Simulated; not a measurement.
# HBr: Wannier inputs, tried as typed

Which of these Wannier inputs for HBr end well? Each is run as it stands.

Program: an electronic-structure code. Level of theory: plane waves, PAW; the settings change from run to run, as each input shows. These are calculated values, not measurements.

## 1. The starting structure

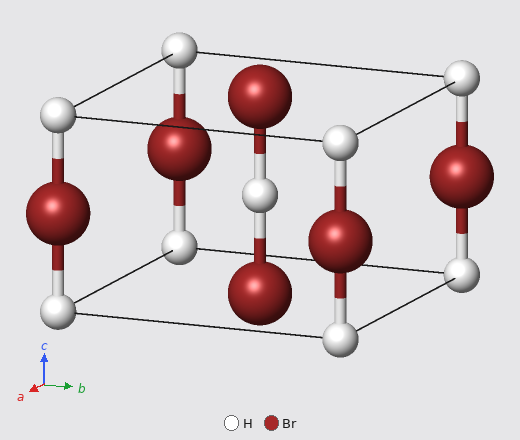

Start, viewed slightly off an axis; hydrogen white, bromine red. Atoms on the faces are drawn again on the opposite ones. The cell drawn here is the conventional one, which holds 2 of the cells typed in the input.

Coordinates:

```
H Br
1.0
     0.00000    3.59411    3.59406
     1.66884    0.00000    3.59406
     1.66884    3.59411    0.00000
H Br
1 1
Cartesian
  0.0000 0.0000 0.0000
  1.6688 3.5941 3.5941
```

Cell and atoms come from an earlier r2SCAN+rVV10 relaxation.

## 2. Try 1

input.yaml reads:

```yaml
crystal:
  lattice:
    - [0.0, 3.5941121527, 3.5940621671]
    - [1.6688407886, 0.0, 3.5940621671]
    - [1.6688407886, 3.5941121527, 0.0]
  atoms:
    - { symbol: H, position: [0.0, 0.0, 0.0] }
    - { symbol: Br, position: [0.5, 0.5, 0.5] }
kpoints:
  mp_grid: { grid: [8, 8, 8] }
  band_path:
    path:
      - [[0.0, 0.0, 0.0], [0.4999930460856, 0.4999965230428, -3.476957198535e-06], [-1.390773208162e-05, 0.499993046134, -0.500006953866], [0.0, 0.0, 0.0], [4.4903460118e-17, -0.3578009545085, -0.3578009545085]]
      - [[-1.390773208162e-05, 0.3577940006424, -0.6422059993576], [-1.390773208162e-05, 0.499993046134, -0.500006953866]]
      - [[0.4999930460856, 0.4999965230428, -3.476957198535e-06], [0.4999930460856, 0.2499965230428, -0.2500034769572], [-6.953866040748e-06, -3.476933020374e-06, -0.500003476933], [0.0, 0.0, 0.0]]
    npoints: 10
hamiltonian:
  xc: pbe
scf:
  occupations: { method: fixed }
  n_extra_bands: 6
output:
  forces: false
  stress: false
  eigenvalues: true
  wannier:
    kmesh: [6, 6, 6]
    projections: [{ species: Br, l: p, shell: 4 }]
    minimise: true
    write_hr: true
    conv_tol: 1.0e-08
    max_iter: 3000
```

Started as:

```bash
dft run input.yaml --threads 4 --pin off --max-ram 3686MiB --backend cpu --events-out ev --progress --plain --runs-dir out
```

Log:

```text
Error: inconsistent input (output.wannier, hamiltonian.pseudopotentials): output.wannier: this run holds the 8 operations that detection took, and crystal.lattice as typed lies near others that were not taken. On PAW files bands that the crystal's symmetry makes degenerate can then part by more than the end of the set can be checked for, and the set is refused — write the vectors of crystal.lattice to more decimals, or, with the positions in fractional coordinates, give it by lengths and angles (which lays the cell in the standard orientation, to which the deck's other Cartesian keys then refer), with the lengths that are meant to be equal typed equal, the angles likewise, and each angle that the symmetry fixes typed at its exact value (of a frozen-density pass: in the run whose state it reads); or set crystal.symmetry: { detect: false, analysis: as_solved } (a key that needs symmetry detection or time reversal refuses this as the deck is read), under which the count is checked by the level width alone
```

Wall time 0.04 s (4 threads of Intel Xeon 6975P-C (Granite Rapids), shared host); peak memory 0.14 GiB.

Refused before any calculation. The last message names the cause.

## 3. Try 2

Edit input.yaml of step 2 so:

```diff
@@ -17,3 +17,3 @@
 hamiltonian:
-  xc: pbe
+  xc: r2scan
 scf:
@@ -27,3 +27,3 @@
     kmesh: [6, 6, 6]
-    projections: [{ species: Br, l: p, shell: 4 }]
+    projections: [{ species: Br, l: s, shell: 4 }, { species: Br, l: p, shell: 4 }]
     minimise: true
```

Started as:

```bash
dft run input.yaml --threads 4 --pin off --max-ram 3686MiB --backend cpu --events-out ev --progress --plain --runs-dir out
```

Log:

```text
Error: inconsistent input (output.wannier, hamiltonian.pseudopotentials): output.wannier: this run holds the 8 operations that detection took, and crystal.lattice as typed lies near others that were not taken. On PAW files bands that the crystal's symmetry makes degenerate can then part by more than the end of the set can be checked for, and the set is refused — write the vectors of crystal.lattice to more decimals, or, with the positions in fractional coordinates, give it by lengths and angles (which lays the cell in the standard orientation, to which the deck's other Cartesian keys then refer), with the lengths that are meant to be equal typed equal, the angles likewise, and each angle that the symmetry fixes typed at its exact value (of a frozen-density pass: in the run whose state it reads); or set crystal.symmetry: { detect: false, analysis: as_solved } (a key that needs symmetry detection or time reversal refuses this as the deck is read), under which the count is checked by the level width alone
```

Wall time 0.08 s (4 threads of Intel Xeon 6975P-C (Granite Rapids), shared host); peak memory 0.15 GiB.

Refused before any calculation. The last message names the cause.

## 4. Try 3

Edit input.yaml of step 3 so:

```diff
@@ -27,3 +27,6 @@
     kmesh: [6, 6, 6]
-    projections: [{ species: Br, l: s, shell: 4 }, { species: Br, l: p, shell: 4 }]
+    projections:
+      - { species: Br, l: s, shell: 4 }
+      - { species: Br, l: p, shell: 4 }
+      - { species: H, l: s, shell: 1 }
     minimise: true
@@ -32 +35,2 @@
     max_iter: 3000
+    disentanglement: { window: [-26.59, 16.82], frozen_window: [-8.59, 2.32] }
```

Started as:

```bash
dft run input.yaml --threads 4 --pin off --max-ram 3686MiB --backend cpu --events-out ev --progress --plain --runs-dir out
```

Log:

```text
Error: inconsistent input (output.wannier, hamiltonian.pseudopotentials): output.wannier: this run holds the 8 operations that detection took, and crystal.lattice as typed lies near others that were not taken. On PAW files bands that the crystal's symmetry makes degenerate can then part by more than the end of the set can be checked for, and the set is refused — write the vectors of crystal.lattice to more decimals, or, with the positions in fractional coordinates, give it by lengths and angles (which lays the cell in the standard orientation, to which the deck's other Cartesian keys then refer), with the lengths that are meant to be equal typed equal, the angles likewise, and each angle that the symmetry fixes typed at its exact value (of a frozen-density pass: in the run whose state it reads); or set crystal.symmetry: { detect: false, analysis: as_solved } (a key that needs symmetry detection or time reversal refuses this as the deck is read), under which the count is checked by the level width alone
```

Wall time 0.08 s (4 threads of Intel Xeon 6975P-C (Granite Rapids), shared host); peak memory 0.15 GiB.

Refused before any calculation. The last message names the cause.

## 5. Try 4

input.yaml reads:

```yaml
crystal:
  lattice:
    - [0.0, 3.5941121527, 3.5940621671]
    - [1.6688407886, 0.0, 3.5940621671]
    - [1.6688407886, 3.5941121527, 0.0]
  atoms:
    - { symbol: H, position: [0.0, 0.0, 0.0] }
    - { symbol: Br, position: [0.5, 0.5, 0.5] }
kpoints:
  mp_grid: { grid: [6, 6, 6] }
  band_path:
    path:
      - [0.0, 0.0, 0.0]
      - [0.4999930461, 0.499996523, -3.477e-06]
      - [-1.39077e-05, 0.4999930461, -0.5000069539]
      - [0.0, -0.3578009545, -0.3578009545]
      - [-1.39077e-05, 0.3577940006, -0.6422059994]
      - [0.4999930461, 0.249996523, -0.250003477]
      - [-6.9539e-06, -3.4769e-06, -0.5000034769]
      - [-0.5, 0.109375, -0.390625]
      - [-0.5, 0.0, -0.5]
    npoints: 1
hamiltonian:
  xc: hse06
scf:
  occupations: { method: fixed }
  n_extra_bands: 6
output:
  forces: false
  stress: false
  eigenvalues: true
  wannier:
    kmesh: [6, 6, 6]
    projections: [{ species: H, l: s, shell: 1 }, { species: Br, l: p, shell: 4 }]
    minimise: true
    write_hr: true
    conv_tol: 1.0e-08
    max_iter: 3000
    disentanglement: { window: [-11.11, 13.06], frozen_window: [-8.11, 1.86] }
```

Started as:

```bash
dft run input.yaml --threads 4 --pin off --max-ram 3686MiB --backend cpu --events-out ev --progress --plain --runs-dir out
```

Log:

```text
Error: inconsistent input (output.wannier, hamiltonian.pseudopotentials): output.wannier: this run holds the 8 operations that detection took, and crystal.lattice as typed lies near others that were not taken. On PAW files bands that the crystal's symmetry makes degenerate can then part by more than the end of the set can be checked for, and the set is refused — write the vectors of crystal.lattice to more decimals, or, with the positions in fractional coordinates, give it by lengths and angles (which lays the cell in the standard orientation, to which the deck's other Cartesian keys then refer), with the lengths that are meant to be equal typed equal, the angles likewise, and each angle that the symmetry fixes typed at its exact value (of a frozen-density pass: in the run whose state it reads); or set crystal.symmetry: { detect: false, analysis: as_solved } (a key that needs symmetry detection or time reversal refuses this as the deck is read), under which the count is checked by the level width alone
```

Run time: 0.36 s. Hardware: 4 threads of Intel Xeon 6975P-C (Granite Rapids), shared host; peak memory 0.18 GiB.

Refused before any calculation. The last message names the cause.

## 6. Try 5

input.yaml reads:

```yaml
crystal:
  lattice:
    - [0.0, 3.5941121527, 3.5940621671]
    - [1.6688407886, 0.0, 3.5940621671]
    - [1.6688407886, 3.5941121527, 0.0]
  atoms:
    - { symbol: H, position: [0.0, 0.0, 0.0] }
    - { symbol: Br, position: [0.5, 0.5, 0.5] }
kpoints:
  mp_grid: { grid: [8, 8, 8] }
  band_path:
    path:
      - [[0.0, 0.0, 0.0], [0.4999930460856, 0.4999965230428, -3.476957198535e-06], [-1.390773208162e-05, 0.499993046134, -0.500006953866], [0.0, 0.0, 0.0], [4.4903460118e-17, -0.3578009545085, -0.3578009545085]]
      - [[-1.390773208162e-05, 0.3577940006424, -0.6422059993576], [-1.390773208162e-05, 0.499993046134, -0.500006953866]]
      - [[0.4999930460856, 0.4999965230428, -3.476957198535e-06], [0.4999930460856, 0.2499965230428, -0.2500034769572], [-6.953866040748e-06, -3.476933020374e-06, -0.500003476933], [0.0, 0.0, 0.0]]
    npoints: 10
hamiltonian:
  xc: pbe
scf:
  occupations: { method: fixed }
  n_extra_bands: 6
output:
  forces: false
  stress: false
  eigenvalues: true
  wannier:
    kmesh: [6, 6, 6]
    projections: [{ species: H, l: s, shell: 1 }, { species: Br, l: p, shell: 4 }]
    minimise: true
    write_hr: true
    conv_tol: 1.0e-08
    max_iter: 3
    disentanglement: { window: [-10.17, 12.88], frozen_window: [-7.17, 1.68] }
```

Started as:

```bash
dft run input.yaml --threads 4 --pin off --max-ram 3686MiB --backend cpu --events-out ev --progress --plain --runs-dir out
```

Log:

```text
Error: invalid value for `output.wannier.max_iter`: must be ≥ 5; got 3
```

It took 0.04 s on 4 threads of Intel Xeon 6975P-C (Granite Rapids), shared host; peak memory 0.1 GiB.

Refused before any calculation. The last message names the cause.

## 7. Summary

| try | settings | ended | fault | time |
| --- | --- | --- | --- | --- |
| 1 | PBE, 3 functions, 6×6×6 | refused | see the message | 0.04 s |
| 2 | r2SCAN, 4 functions, 6×6×6 | refused | see the message | 0.08 s |
| 3 | r2SCAN, 5 functions, 6×6×6, window -26.59 to 16.82 eV, frozen -8.59 to 2.32 eV | refused | see the message | 0.08 s |
| 4 | HSE06, 4 functions, 6×6×6, window -11.11 to 13.06 eV, frozen -8.11 to 1.86 eV | refused | see the message | 0.36 s |
| 5 | PBE, 4 functions, 6×6×6, window -10.17 to 12.88 eV, frozen -7.17 to 1.68 eV | refused | see the message | 0.04 s |

5 refused. No run passed without a fault or warning, so no result is quoted.
